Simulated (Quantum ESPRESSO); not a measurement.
# The valence band of RbClO3 as photoemission sees it, part 4 of 15

Wanted: projected DOS of RbClO3, weighted into photoemission and X-ray emission spectra, at several levels of theory.

Quantum ESPRESSO 7.5; DFT, PBEsol, plane waves, ultrasoft GBRV pseudopotentials, scalar-relativistic (the session's first sound run).

So far. Step 2 (The base run: self-consistent run): At this level the gap is 5.37 eV on the k-mesh of the self-consistent run, which can miss the band edges.

## 4. Projected DOS and spectra (continued)

Maxima picked by a test of local sharpness, so broad peaks and shoulders can be missing; peaks within 0.45 eV of a curve's cut are left out. Valence peaks, by row:

```
photon energy (eV)  binding energy (eV)  height (% of the maximum within 13 eV)  main shell  its share (%)
              21.2                6.538                                   56.14        O 2p          67.69
              21.2                2.888                                   83.28        O 2p          99.19
              21.2                1.538                                     100        O 2p          97.84
              21.2               0.4877                                    91.2        O 2p          95.01
               150                24.44                                   24.18       Rb 4s          34.45
               150                19.29                                   48.54        O 2s          76.12
               150                10.64                                   30.99        O 2s          52.76
               150                8.388                                   49.26       Rb 4p          78.64
               150                6.538                                   78.61        O 2p           48.1
               150                2.888                                   83.17        O 2p          98.44
               150                1.538                                     100        O 2p          96.96
               150               0.4877                                   92.85        O 2p          92.48
               250                24.44                                   39.14       Rb 4s          41.04
               250                19.29                                   70.47        O 2s           77.8
               250                10.64                                   44.56        O 2s          54.45
               250                8.388                                     100       Rb 4p          87.58
               250                6.588                                    94.6        O 2p          34.72
               250                2.938                                   73.78        O 2p          97.05
               250                1.538                                   89.49        O 2p          94.79
               250               0.4377                                   86.55        O 2p          85.67
              1487                24.34                                   28.61       Rb 4s          66.81
              1487                19.29                                   21.62        O 2s          82.14
              1487                10.59                                   18.26        O 2s          42.75
              1487                8.388                                     100       Rb 4p          97.23
              1487                6.788                                   23.83        O 2s          35.57
              1487                2.938                                   5.661        O 2p          80.14
              1487                1.538                                   7.053        O 2p           76.2
              1487               0.3377                                   10.26        O 2p          41.03
              8048                24.29                                   55.63       Rb 4s          84.71
              8048                19.29                                   12.52        O 2s          82.44
              8048                10.59                                   15.38       Cl 3s             47
              8048                8.388                                     100       Rb 4p          98.41
              8048               0.2877                                   5.764       Cl 3s          72.12
```

The intensity has structure finer than the step of the table below, so its rows give means over 2.5 eV, whole bins alone (the curve runs from -25.0 to 1.44 eV). Peaks (eV: height): Cl K-beta -19.26: 46.3, -6.66: 99.8, -0.26: 24.5; Cl K-beta, E along x -19.26: 69.1, -6.56: 79.5; Cl K-beta, E along y -19.26: 69.1, -6.56: 79.5; Cl K-beta, E along z -10.66: 42.6, -6.96: 155, -0.26: 69.7; Cl L2,3 -24.56: 98.4, -10.66: 99.5, -0.26: 53.4.

Shapes are the site's partial DOS without matrix elements, which overweights lines from ligand s bands. Intensity against emission energy less the core level's binding energy, zero at the valence-band maximum; means over each step; 7 of 9 lines; values in % of the unpolarised maximum:

```
emission energy less the core level's binding energy (eV)  Cl K-beta  Cl K-beta, E along x  Cl K-beta, E along y  Cl K-beta, E along z  Cl L2,3    O K  O K, E along x
                                                    -22.5       4.14                  5.12                  5.12                  2.18     14.6  0.590           0.758
                                                    -20.0       27.7                  41.1                  41.1                 0.924     2.60   1.47            1.79
                                                    -17.5       12.5                  18.2                  18.2                  1.04     1.29  0.590           0.703
                                                    -15.0       2.72                  3.14                  3.14                  1.88     1.32  0.261           0.284
                                                    -12.5       4.13                  1.87                  1.87                  8.67     8.06  0.785           0.770
                                                    -10.0       12.5                  3.51                  3.51                  30.4     43.2   3.63            3.57
                                                     -7.5       56.1                  37.9                  37.9                  92.7     4.15   19.4            22.3
                                                     -5.0       21.9                  19.0                  19.0                  27.7     1.08   8.22            9.44
                                                     -2.5       6.18                  5.48                  5.48                  7.58     1.30   57.4            52.9
                                                      0.0       12.6                  2.28                  2.28                  33.1     15.8   36.0            31.1
```

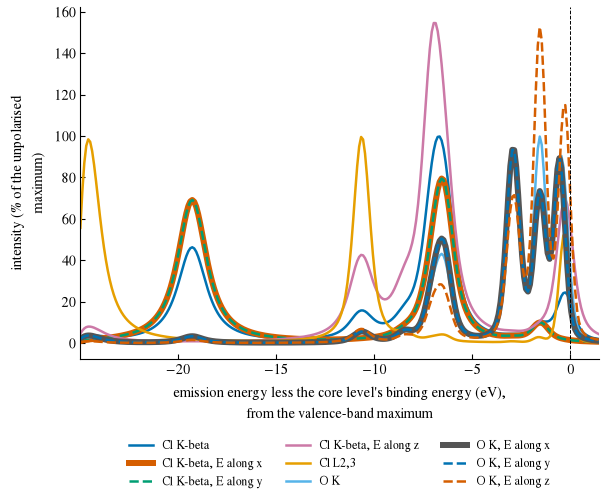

Intensity, plotted against emission energy less the core level's binding energy.

Window up to 12.8 eV. Shell moments, by row:

```
element  shell  occupied states an atom  centre of occupied part (eV)  rms width of occupied part (eV)  centre up to the window's top (eV)  rms width up to the window's top (eV)
     Rb     4s                    1.915                        -24.23                           0.0974                              -24.23                                 0.0974
     Rb     5s                   0.2357                        -9.313                            8.851                               6.833                                  6.883
     Rb     4p                    5.782                        -8.386                           0.3729                              -8.386                                 0.3729
     Rb    5p*                   0.6083                        -3.127                            2.288                               8.779                                  4.954
     Rb     4d                   0.8104                        -10.49                            9.141                               7.785                                   6.32
     Cl     3s                     1.48                        -17.18                            8.645                              -10.99                                  13.25
     Cl     3p                     3.39                         -10.4                            6.585                               -3.38                                  9.964
      O     2s                    1.749                        -15.91                            6.191                              -13.44                                  9.253
      O     2p                    4.824                        -3.672                            4.412                              -1.852                                  5.823
```

Shapes are the site's partial DOS without matrix elements, which overweights lines from ligand s bands. Emission peaks, by row:

```
                line  energy (eV)  height (%)
           Cl K-beta       -19.29       46.31
           Cl K-beta       -10.64       15.84
           Cl K-beta       -6.688         100
           Cl K-beta      -0.2877       24.55
Cl K-beta, E along x       -19.29       69.13
Cl K-beta, E along x       -6.538        79.6
Cl K-beta, E along x       -1.538       10.04
Cl K-beta, E along y       -19.29       69.13
Cl K-beta, E along y       -6.538        79.6
Cl K-beta, E along y       -1.538       10.04
Cl K-beta, E along z       -24.54       8.018
Cl K-beta, E along z       -10.64        42.7
Cl K-beta, E along z       -6.938       155.1
Cl K-beta, E along z      -0.2877       69.83
             Cl L2,3       -24.54        98.6
             Cl L2,3       -10.64         100
             Cl L2,3      -0.2877       53.85
                 O K       -10.64       6.068
                 O K       -6.538       43.12
                 O K       -2.888        86.9
                 O K       -1.538         100
                 O K      -0.4877       90.61
      O K, E along x       -10.64       5.654
      O K, E along x       -6.538       50.59
      O K, E along x       -2.938       94.38
      O K, E along x       -1.538       73.67
      O K, E along x      -0.5377       89.41
      O K, E along y       -10.64       5.652
      O K, E along y       -6.538        50.6
      O K, E along y       -2.938       94.38
      O K, E along y       -1.538       73.63
      O K, E along y      -0.5377       89.41
      O K, E along z       -6.638       28.51
      O K, E along z       -2.888       72.03
      O K, E along z       -1.538       153.1
      O K, E along z      -0.2877       116.3
```

The spectra weight each projected shell by its atomic cross section (Dirac–Hartree–Slater) and angular factor, for unpolarised light with the analyser at 45° from the beam. Broadening, on top of any smearing of the DOS itself: a Gaussian of 0.3 eV and a Lorentzian of 0.2 eV plus 0.05 times the binding energy (full widths). Curves are cut 10 eV under the photon energy, above any shell that the free atom's threshold puts out of reach, or at the lower edge of the window: 7.3 eV at 21.2 eV, 25 eV at 150 eV, 25 eV at 250 eV, 25 eV at 1486.7 eV and 25 eV at 8047.8 eV. A star in tables and legends marks shells that hold the states left over by the projection (1.3 % of the filled ones), a stand-in for orbitals that the files don't project on. Dipole terms alone, which is rough above 3 keV; no background, satellites or final-state effects.

Share of each shell in the spectrum's area (%), by photon energy:

```
shell  21.2 eV  150 eV  250 eV  1486.7 eV  8047.8 eV
Rb 4s      0.0     2.8     4.3       12.4       30.2
Rb 4p      0.0     8.6    15.5       43.6       44.1
Cl 3s      0.0     3.1     4.2        7.5        9.0
Cl 3p     11.5    10.4    12.0        7.3        2.1
 O 2s      0.0    24.1    28.4       23.3       13.5
 O 2p     88.2    50.8    35.3        5.7        0.7
```

Wall times in the study that this comes from, which may hold more runs than are used here (RbClO3, 5 atoms), all on 4 MPI ranks of AMD EPYC 9R14 (Zen 4), shared host:

| program | run | level | k-mesh | cutoff | runs | wall time |
| --- | --- | --- | --- | --- | --- | --- |
| Quantum ESPRESSO's pw.x | SCF | PBEsol | 6×6×6 | 544.2 eV | 2 | 7.8 to 8.1 s each |
| Quantum ESPRESSO's pw.x | states at fixed density | PBEsol | 10×10×10 | 544.2 eV | 1 | 21 s |
| Quantum ESPRESSO's projwfc.x | projections | PBEsol | 6×6×6 | 544.2 eV | 2 | 1.6 to 2.3 s each |
| Quantum ESPRESSO's pw.x | bands at fixed density | PBEsol | – | 544.2 eV | 1 | 16 s |
| Quantum ESPRESSO's pw.x | SCF | PBEsol, spin-orbit | 6×6×6 | 1142.9 eV | 1 | 73 s |
| Quantum ESPRESSO's pw.x | states at fixed density | PBEsol, spin-orbit | 10×10×10 | 1142.9 eV | 1 | 4.9 min |
| Quantum ESPRESSO's projwfc.x | projections | PBEsol, spin-orbit | 6×6×6 | 1142.9 eV | 1 | 4.4 s |
| Quantum ESPRESSO's pw.x | bands at fixed density | PBEsol, spin-orbit | – | 1142.9 eV | 1 | 3.6 min |
| Quantum ESPRESSO's pw.x | states at fixed density | PBEsol | 4×4×4 | 544.2 eV | 1 | 4.7 s |
| Quantum ESPRESSO's pw.x | SCF (altered settings) | PBEsol | 6×6×6 | 544.2 eV | 1 | 9.7 s |
| Quantum ESPRESSO's pw.x | states at fixed density (altered settings) | PBEsol | 10×10×10 | 544.2 eV | 1 | 21 s |
| Quantum ESPRESSO's projwfc.x | projections (altered settings) | PBEsol | 6×6×6 | 544.2 eV | 1 | 2.3 s |

Each time is that of one step. Some steps read the files of earlier runs, which need not all be listed here.

[end of part 4 of 15]

[Logs are printed without paths, hosts, clocks, repeated set-up lines and the standing remarks that a program may print on its own settings, such as how far it seeks lower states.]

[Hosts, paths, dates, database ids (printed as entryN), source tags and the programs' standing remarks are cut or masked in the printed files.]

[Maps of the electrostatic potential energy from the unnamed code leave out the sawtooth potential of an applied field or a dipole correction, so their vacuum need not be flat; work functions include it.]

[Peak lists hold at most the 14 tallest peaks of each spectrum; further lines can be left out.]
